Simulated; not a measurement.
# Monolayer In2Te5: surface electronic structure, part 2 of 3

Aim: the bands that angle-resolved photoemission would see on monolayer In2Te5, and the vacuum level. Spin–orbit coupling is left out of the bands unless a step names it.

DFT, LDA, plane-wave PAW, default files, scalar-relativistic.

So far, gap on the k-mesh (eV): step 3 (relaxing the atoms) 1.14.

### Step 4. Bands by layer

The main run: bands along the zone's path, the projected DOS and the planar potential.

input.yaml reads:

```yaml
crystal:
  lattice:
    - [4.348000367, 0.0, 0.0]
    - [2.17092822, 8.497128363, 0.0]
    - [0.0, 0.0, 19.0919423699]
  atoms:
    - { symbol: Te, position: [0.1650825431, 0.6925652599, 0.6031184588] }
    - { symbol: Te, position: [0.4125681268, 0.1991795382, 0.590109398] }
    - { symbol: In, position: [0.0134327974, 0.9972172411, 0.5592370011] }
    - { symbol: Te, position: [0.7062242973, 0.611981343, 0.5009264552] }
    - { symbol: In, position: [0.3987080197, 0.2268122488, 0.4427072345] }
    - { symbol: Te, position: [0.9995019001, 0.0248836203, 0.4118581438] }
    - { symbol: Te, position: [0.2454654586, 0.5314330737, 0.3988051007] }
kpoints:
  mp_grid: { grid: [6, 4, 1] }
scf:
  occupations: { method: fermi_dirac, width: 0.02 }
  n_extra_bands: 16
hamiltonian:
  xc: lda
  pseudopotentials: { kind: paw }
output:
  forces: true
  write_potential: true
  volumetric_format: []
  efg: { contact_densities: true }
  dos:
    projected: true
    de: 0.05
    e_range: [-30, 12]
    method: { smearing: { sigma: 0.12, scheme: gaussian } }
  eigenstates:
    kpoints:
      - [0.5, 0.0, 0.0]
      - [0.45833333, 0.0, 0.0]
      - [0.41666667, 0.0, 0.0]
      - [0.375, 0.0, 0.0]
      - [0.33333333, 0.0, 0.0]
      - [0.29166667, 0.0, 0.0]
      # [... 38 more points ...]
      - [0.4375, -0.4375, 0.0]
      - [0.46875, -0.46875, 0.0]
    e_range: [-8.0, 6.0]
    unfold:
      supercell_matrix: [[1, 0, 0], [0, 1, 0], [0, 0, 1]]
      layers:
        axis: 3
        edges: [0.189292, 0.432633, 0.463686, 0.538238, 0.565842, 0.812631]
```

Launch:

```
$ dft run input.yaml --threads 4 --pin off --max-ram 12288MiB --backend cpu --events-out ev --progress --plain --runs-dir out
```

Numbers of over 12 decimals in the logs are rounded to 6 here.

Log:

```text
[...]
Crystal: 7 atoms, lattice volume = 705.362 Å³
Basis set: ecut = 420 eV, 13773 PW (Γ)
Bands: 69, of which v1, the nominal top of the filled ones, is band 53 counted from 1 (52 counted from 0)
Symmetry: 1 space group operations
[...]
k-points: 14 of 24 (time reversal used)
[...]
SCF iter   1: F=—  HF=-45050.974961 eV  |F-HF|=—  |Δ(HF+E_count)|=         —  Δρ=3.29e-3  dr2=5.49e-2  ethr=1.77e-3  ⟨swp⟩=8.7  Hψ=4600  notcnv=0  defer=48
[...]
SCF iter   8: F=-45050.961755 eV  HF=-45050.961755 eV  |F-HF|=1.41e-8  |Δ(HF+E_count)|=   1.39e-7  Δρ=3.18e-6  dr2=9.74e-8  ethr=9.43e-11  ⟨swp⟩=19.8  Hψ=8474  notcnv=0
SCF 1 converged in 8 iterations: F = -45050.961755 eV  dr2 = 9.74e-8
[...]
SCF converged after 8 iterations
Free energy (F): -45050.961755 eV
[...]
Internal energy: -45050.961755 eV  (E = F + TS)
E sigma→0 (E₀):  -45050.961755 eV
Fermi energy:    -0.406450 eV
[...]
--- Forces (eV/Å), atoms counted from 1 ---
  atom   1  Te     0.00190193    -0.00916610     0.08193987
  atom   2  Te    -0.00057689    -0.01739537     0.09026873
  atom   3  In    -0.00012649     0.01739054     0.04648374
  atom   4  Te    -0.00379675     0.00173624     0.00454940
  atom   5  In    -0.00009503    -0.01753877    -0.04322087
  atom   6  Te    -0.00119470     0.01603885    -0.09366546
  atom   7  Te     0.00388690     0.00893926    -0.08635521
  max |Σ_I F_I| component: 4.64e-6 eV/Å
[...]
atom   1  Te V_zz =   +16.839129   η = 0.8852   by run symmetry: allowed
            electrostatic potential = -8637.201962 V   contact ρ = 1462975.748506 e/Å³
  atom   2  Te V_zz =   -10.705574   η = 0.8047   by run symmetry: allowed
            electrostatic potential = -8637.157266 V   contact ρ = 1462965.877769 e/Å³
  atom   3  In V_zz =    -7.791036   η = 0.1467   by run symmetry: allowed
            electrostatic potential = -7926.695681 V   contact ρ = 1128476.731327 e/Å³
  atom   4  Te V_zz =   -97.188950   η = 0.0379   by run symmetry: allowed
            electrostatic potential = -8636.801386 V   contact ρ = 1463037.173441 e/Å³
  atom   5  In V_zz =    -7.787638   η = 0.1497   by run symmetry: allowed
            electrostatic potential = -7926.695032 V   contact ρ = 1128476.734990 e/Å³
  atom   6  Te V_zz =   -10.723791   η = 0.8056   by run symmetry: allowed
            electrostatic potential = -8637.156358 V   contact ρ = 1462965.861247 e/Å³
  atom   7  Te V_zz =   +16.800882   η = 0.8927   by run symmetry: allowed
            electrostatic potential = -8637.200055 V   contact ρ = 1462975.745584 e/Å³
--- Band table (eV; the first three rows and the last of 14) ---
  k-point 0: bands = [... 49 lower, -1.8375, -1.7137, -1.5871, -1.3284, 0.1675, 0.3670, 0.3718, 1.1279, ... 12 higher]
  k-point 1: bands = [... 49 lower, -1.9306, -1.8474, -1.5163, -1.2105, 0.2003, 0.3243, 0.8798, 1.1223, ... 12 higher]
  k-point 2: bands = [... 49 lower, -2.0073, -1.8359, -1.4692, -0.9735, 0.2520, 0.2677, 1.1185, 1.2770, ... 12 higher]
  k-point 13: bands = [... 49 lower, -2.5937, -2.0654, -1.8166, -1.6930, 0.5545, 1.0393, 1.3753, 1.8961, ... 12 higher]
```

Run time: 1.7 min. Hardware: 4 threads of Arm Neoverse V1, shared host; peak memory 2.3 GiB; 6.8 min of CPU time.

Numbers from this step:

```
free energy                                    : -45050.9618 eV
Fermi energy                                   : -0.4065 eV
zero of energy                                 : valence-band maximum
share of occupied states in no projected shell : 0.0048 of the occupied states in the window
```

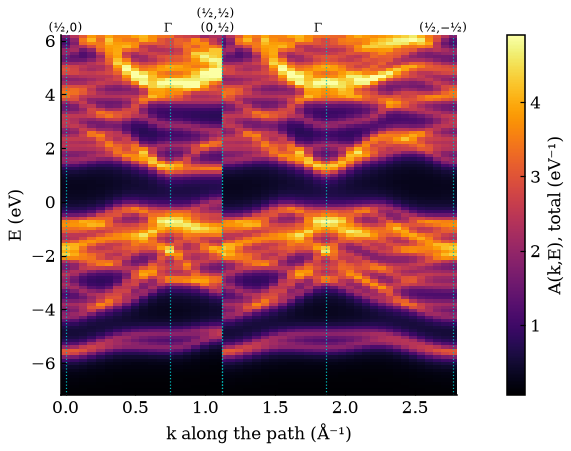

A(k,E), total over k along the path and E. Zero: valence-band maximum.

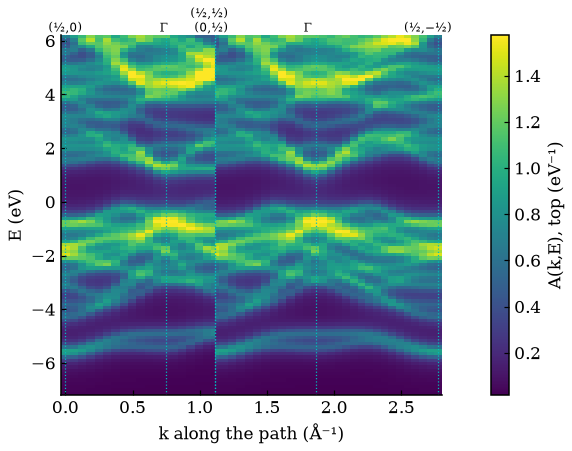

A(k,E), top over k along the path and E. Zero: valence-band maximum.

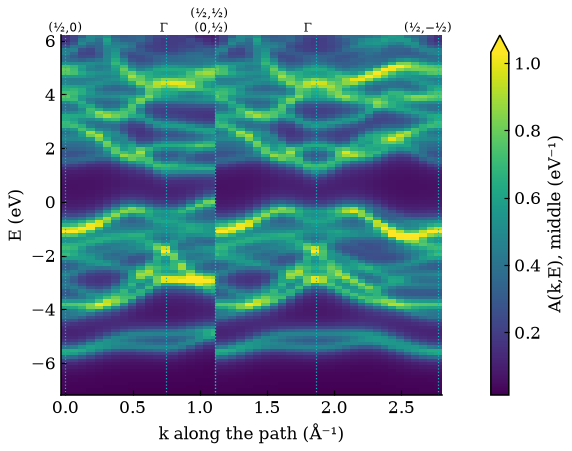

A(k,E), middle over k along the path and E. Zero: valence-band maximum.

Peaks of A(k,E) at the labelled points: for each region the eleven nearest the zero at most, each over 6 % of that point's highest, and the highest may be left out; weight and spread sum the levels within three half widths or 0.3 eV, so near peaks share levels. Peaks of the spectral function, the first 40 of 165 rows:

```csv
point,weight on,E (eV),A (1/eV),weight near the peak,rms spread of levels (eV)
"(½,0)",total,-3.83,2.159,2,0.229
"(½,0)",total,-3.11,2.291,2,0.212
"(½,0)",total,-2.71,2.407,2,0.212
"(½,0)",total,-1.97,4.403,4,0.178
"(½,0)",total,-1.67,4.374,5,0.336
"(½,0)",total,-0.81,3.763,3,0.154
"(½,0)",total,1.55,2.095,2,0.242
"(½,0)",total,2.03,2.504,3,0.336
"(½,0)",total,2.33,2.54,3,0.352
"(½,0)",total,2.89,2.594,3,0.347
"(½,0)",total,3.17,2.573,2,0.16
"(½,0)",top,-3.83,0.512,0.494,0.228
"(½,0)",top,-3.11,0.697,0.599,0.212
"(½,0)",top,-2.71,0.715,0.599,0.212
"(½,0)",top,-1.97,1.489,1.391,0.179
"(½,0)",top,-1.67,1.486,1.493,0.253
"(½,0)",top,-0.81,1.27,0.86,0.113
"(½,0)",top,1.55,0.666,0.666,0.242
"(½,0)",top,2.03,0.839,0.98,0.33
"(½,0)",top,2.33,0.803,0.93,0.345
"(½,0)",top,2.89,0.727,0.869,0.354
"(½,0)",top,3.17,0.743,0.555,0.16
"(½,0)",middle,-3.81,0.755,0.577,0.208
"(½,0)",middle,-3.11,0.437,0.381,0.211
"(½,0)",middle,-2.71,0.485,0.381,0.211
"(½,0)",middle,-1.97,0.707,0.594,0.171
"(½,0)",middle,-1.69,0.723,0.594,0.171
"(½,0)",middle,-1.09,1.078,0.828,0.226
"(½,0)",middle,1.55,0.354,0.278,0.236
"(½,0)",middle,2.35,0.48,0.624,0.34
"(½,0)",middle,2.89,0.734,0.756,0.316
"(½,0)",middle,3.15,0.649,0.567,0.158
"(½,0)",middle,3.91,0.782,0.654,0.18
Γ,total,-4.91,1.885,2,0.266
Γ,total,-2.89,3.713,3,0.222
Γ,total,-2.43,2.733,4,0.403
Γ,total,-1.81,4.665,3,0.09
Γ,total,-0.75,4.867,5,0.254
Γ,total,1.31,4.319,3,0.095
Γ,total,2.09,2.134,1,0
```

The DOS has structure finer than the step of the table below, so its rows give means over 2 eV, whole bins alone (the curve runs from -16.4 to 5.69 eV). Peaks (eV: height): total -14.4: 64.4, -10.4: 12.0, -0.9: 9.65, 4.5: 9.53; Te 5p -3.8: 5.96, -1.7: 6.07, -0.9: 9.06, 2.1: 5.79; Te 5s -12.1: 2.38, -11.6: 2.98, -10.4: 9.68, -9.8: 2.50; In 5p -10.4: 1.58, 3.2: 3.20, 3.9: 3.71, 4.5: 4.37; In 5s -11.4: 0.475, -5.5: 2.52, 2.0: 2.15.

DOS against E, zero at the valence-band maximum; means over each step; values in states/eV/cell:

```csv
E (eV),total,Te 5p,Te 5s,In 5p,In 5s,In 4d
-14,10.00,0.0405,0.0909,0.0116,0.00236,9.85
-12,1.44,0.0824,1.09,0.119,0.120,0.0197
-10,3.30,0.145,2.65,0.329,0.0799,0.0827
-8,0.268,0.0158,0.235,0.00899,0.00549,0.00162
-6,1.52,0.646,0.122,0.0353,0.708,0.00300
-4,2.73,2.08,0.159,0.294,0.177,0.00381
-2,6.04,4.91,0.130,0.852,0.0715,0.0215
0,2.71,2.49,0.0929,0.0574,0.0254,0.00629
2,4.20,2.78,0.124,0.358,0.722,0.00296
4,5.70,1.19,0.204,2.71,0.0303,0.00381
```

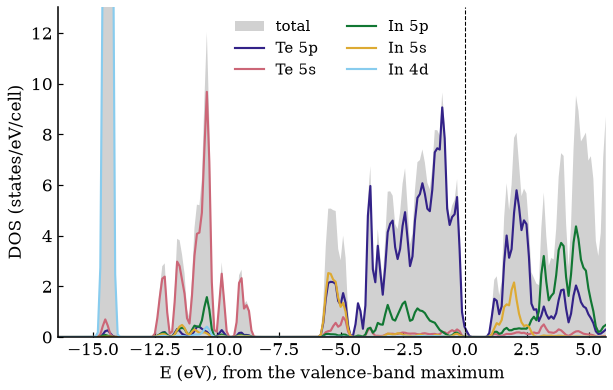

DOS, plotted against E. The peaks of deep states run off the scale.

Simulated valence spectra by photon energy, shown to 13 eV, since a deeper line would dwarf them at some energies; the 100 % can be that line's tail at the edge; this run's widths, added to any smearing of the DOS itself: Gaussian 0.15 eV, Lorentzian 0.05 eV plus 0.05 an eV of depth. Intensity against binding energy, zero at the valence-band maximum; values in % of the maximum within 13 eV:

```csv
binding energy (eV),21.2 eV,150 eV,1253.6 eV,1486.7 eV,5414.7 eV
-1,0.833,0.670,1.59,1.51,1.04
0,10.8,6.27,11.9,11.9,10.2
1,96.6,49.2,96.7,96.7,83.4
2,60.1,32.8,63.0,62.9,54.2
3,51.5,29.3,54.7,54.7,47.7
4,29.1,18.0,32.3,32.2,28.4
5,17.9,36.6,39.0,39.0,41.5
6,3.56,7.37,9.49,9.27,8.57
7,0.775,2.84,5.11,4.78,3.39
8,0.546,5.03,7.49,7.05,5.57
9,1.57,28.7,27.2,26.7,29.2
10,2.50,51.4,49.0,48.1,51.8
11,2.82,62.6,62.9,61.3,63.7
12,-,32.9,49.6,46.5,36.1
```

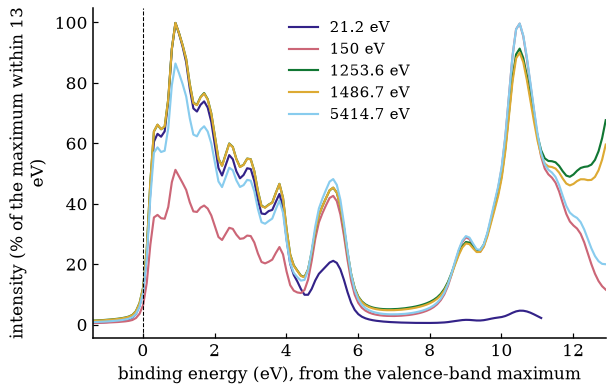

Intensity against binding energy.

Maxima picked by a test of local sharpness, so broad peaks and shoulders can be missing; peaks within 0.45 eV of a curve's cut are left out. Valence peaks, by row, the first 40 of 49 rows:

```csv
photon energy (eV),binding energy (eV),height (% of the maximum within 13 eV),main shell,its share (%)
21.2,10.53,4.634,Te 5p,48.68
21.2,5.283,21.11,Te 5p,98.14
21.2,3.783,43.25,Te 5p,97.72
21.2,2.933,52.12,Te 5p,94.81
21.2,2.433,56.4,Te 5p,93.43
21.2,1.683,74.01,Te 5p,95.75
21.2,0.933,100,Te 5p,99.07
21.2,0.383,63.46,Te 5p,99.11
150,14.38,55.75,In 4d,90.33
150,10.48,100,Te 5s,94.81
150,9.033,28.99,Te 5s,94.56
150,5.283,42.73,In 5s,56.17
150,3.833,25.73,Te 5p,75.27
150,2.933,29.63,Te 5p,76.57
150,2.433,32.28,Te 5p,75.17
150,1.683,39.46,Te 5p,82.8
150,0.883,51.23,Te 5p,89
150,0.383,36.63,Te 5p,78.93
1254,14.38,872.9,In 4d,99.49
1254,10.48,91.59,Te 5s,74.54
1254,9.033,27.48,Te 5s,72.52
1254,5.283,45.38,Te 5p,42.86
1254,3.833,46.61,Te 5p,85.35
1254,2.933,55.3,Te 5p,84.06
1254,2.433,60.32,Te 5p,82.05
1254,1.683,76.74,Te 5p,86.68
1254,0.933,100,Te 5p,92.97
1254,0.383,66.57,Te 5p,88.82
1487,14.38,758,In 4d,99.4
1487,12.23,48.16,In 4d,55.67
1487,10.48,90.23,Te 5s,76.69
1487,9.033,27,Te 5s,74.82
1487,5.283,45.42,Te 5p,42.95
1487,3.833,46.57,Te 5p,85.67
1487,2.933,55.26,Te 5p,84.37
1487,2.433,60.23,Te 5p,82.41
1487,1.683,76.58,Te 5p,87.1
1487,0.933,100,Te 5p,93.23
1487,0.383,66.63,Te 5p,89.01
5415,14.38,175.6,In 4d,96.85
```

From the valence-band maximum. The planar mean, electrostatic potential by z:

```csv
z (Å),"planar mean, electrostatic potential (eV)"
0,5.20
1,5.20
2,5.20
3,5.20
4,5.20
5,5.18
6,4.85
7,0.751
8,-1.85
9,-1.56
10,-0.581
11,-2.89
12,0.317
13,4.70
14,5.17
15,5.20
16,5.20
17,5.20
18,5.20
```

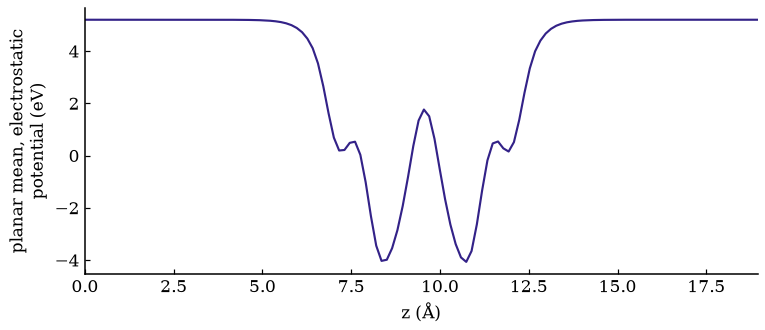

Planar mean, electrostatic potential against z.

Sums over each group's atoms; left-over states aren't shared out by site. Site centres, by row:

```csv
group,element,shell,occupied states,centre of occupied part (eV),centre up to the window's top (eV)
layer 1,Te,5s,3.585,-9.98,-8.84
layer 1,Te,5p,8.449,-2.334,-0.918
layer 2,In,5s,1.189,-5.977,-2.877
layer 2,In,5p,1.708,-4.735,1.009
layer 2,In,4d,9.989,-14.32,-14.3
layer 3,Te,5s,1.98,-9.617,-9.532
layer 3,Te,5p,3.896,-2.764,-1.074
inner group,In,5s,1.189,-5.977,-2.877
inner group,In,5p,1.708,-4.736,1.008
inner group,In,4d,9.989,-14.32,-14.3
other layers,Te,5s,3.585,-9.982,-8.84
other layers,Te,5p,8.449,-2.336,-0.9194
```

The broadened DOS, unweighted empty DOS by E, zero at the valence-band maximum; read off at these points:

```csv
E (eV),"broadened DOS, unweighted empty DOS (states/eV/cell)"
0.250,2.6e-4
0.500,0.0118
0.750,0.153
1.000,0.805
1.250,1.91
1.500,3.43
1.750,5.31
2.000,6.52
2.042,6.62
2.250,6.26
2.500,4.83
2.750,3.36
3.000,3.29
3.250,3.76
3.500,3.95
3.750,5.02
4.000,5.53
4.250,5.83
4.500,7.38
4.642,7.88
4.750,7.85
5.000,6.92
```

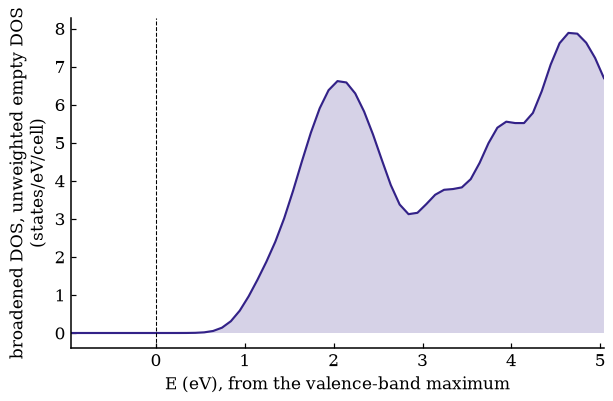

Broadened DOS, unweighted empty DOS, plotted against E.

The spectra weight each projected shell by its atomic cross section (Dirac–Hartree–Slater) and angular factor, for linear light with the analyser at 0° from the polarisation. Broadening, on top of any smearing of the DOS itself: a Gaussian of 0.15 eV and a Lorentzian of 0.05 eV plus 0.05 times the binding energy (full widths), Fermi edge at 20 K. Each atom is damped by exp[−depth/(λ cos θ)], θ = 0° from the normal, λ from the universal curve. Curves are cut 10 eV under the photon energy, above any shell that the free atom's threshold puts out of reach, or at the lower edge of the window: 11.2 eV at 21.2 eV, 16.4 eV at 150 eV, 16.4 eV at 1253.6 eV, 16.4 eV at 1486.7 eV and 16.4 eV at 5414.7 eV. Dipole terms alone, which is rough above 3 keV; no background, satellites or final-state effects.

How the area divides among the shells (%):

```csv
shell,21.2 eV,150 eV,1253.6 eV,1486.7 eV,5414.7 eV
Te 5s,0.4,48.8,10.0,11.2,30.5
Te 5p,95.7,27.0,15.6,17.2,30.9
In 5s,0.0,7.7,1.5,1.7,4.6
In 5p,3.9,1.7,1.0,1.1,1.8
In 4d,0.0,14.7,71.9,68.8,32.2
```

Regions along c: top from 10.8 to 15.5 Å, middle from 8.9 to 10.3 Å. The top region's edge passes close to a layer, so the weights are only a guide.

States with weight above 0.08 nearest the zero at (½,0) of the zone, within the window kept, -5.6 to 6.1 eV (levels that the program groups as degenerate share a row):

```csv
E (eV),"weight, total","weight, top","weight, middle"
-2.02,1.00,0.32,0.21
-2.00,1.00,0.37,0.09
-1.69,1.00,0.33,0.21
-1.62,1.00,0.38,0.09
-1.09,1.00,0.10,0.57
-0.84,1.00,0.42,0.07
-0.72,1.00,0.34,0.10
1.53,1.00,0.32,0.17
2.02,1.00,0.35,0.11
2.35,1.00,0.31,0.19
```

States with weight above 0.08 nearest the zero at Γ of the zone, within the window kept, -5.6 to 6.1 eV (levels that the program groups as degenerate share a row):

```csv
E (eV),"weight, total","weight, top","weight, middle"
-1.82,1.00,0.20,0.35
-1.70,1.00,0.32,0.17
-1.12,1.00,0.32,0.17
-0.86,1.00,0.38,0.05
-0.74,1.00,0.30,0.18
-0.61,1.00,0.41,0.04
-0.35,1.00,0.29,0.24
1.14,1.00,0.28,0.16
1.34,1.00,0.38,0.09
1.34,1.00,0.28,0.23
```

States with weight above 0.08 nearest the zero at (0,½) of the zone, within the window kept, -5.6 to 6.1 eV (levels that the program groups as degenerate share a row):

```csv
E (eV),"weight, total","weight, top","weight, middle"
-1.82,1.00,0.40,0.05
-1.76,1.00,0.29,0.19
-1.20,1.00,0.30,0.21
-1.03,1.00,0.39,0.05
-0.86,1.00,0.29,0.19
-0.50,1.00,0.40,0.05
0.00,1.00,0.17,0.48
1.23,1.00,0.29,0.20
1.24,1.00,0.27,0.15
2.09,1.00,0.31,0.32
```

States with weight above 0.08 nearest the zero at (½,½) of the zone, within the window kept, -5.6 to 6.1 eV (levels that the program groups as degenerate share a row):

```csv
E (eV),"weight, total","weight, top","weight, middle"
-2.02,1.00,0.33,0.21
-2.00,1.00,0.35,0.09
-1.69,1.00,0.33,0.21
-1.62,1.00,0.38,0.09
-1.09,1.00,0.10,0.57
-0.84,1.00,0.42,0.07
-0.72,1.00,0.34,0.10
1.53,1.00,0.31,0.17
2.01,1.00,0.35,0.11
2.35,1.00,0.31,0.19
```

The largest force component on a free atom is 0.094 eV/Å. The relaxation held a dispersion term that this run leaves out, so the two needn't agree; the term doesn't enter the levels.

(Part 2 of 3 ends here.)

[Logs are printed without paths, hosts, clocks, repeated set-up lines and the standing remarks that a program may print on its own settings, such as how far it seeks lower states.]

[Hosts, paths, dates, database ids (printed as entryN), source tags and the programs' standing remarks are cut or masked in the printed files.]

[Maps of the electrostatic potential energy from the program leave out the sawtooth potential of an applied field or a dipole correction, so their vacuum need not be flat; work functions include it.]
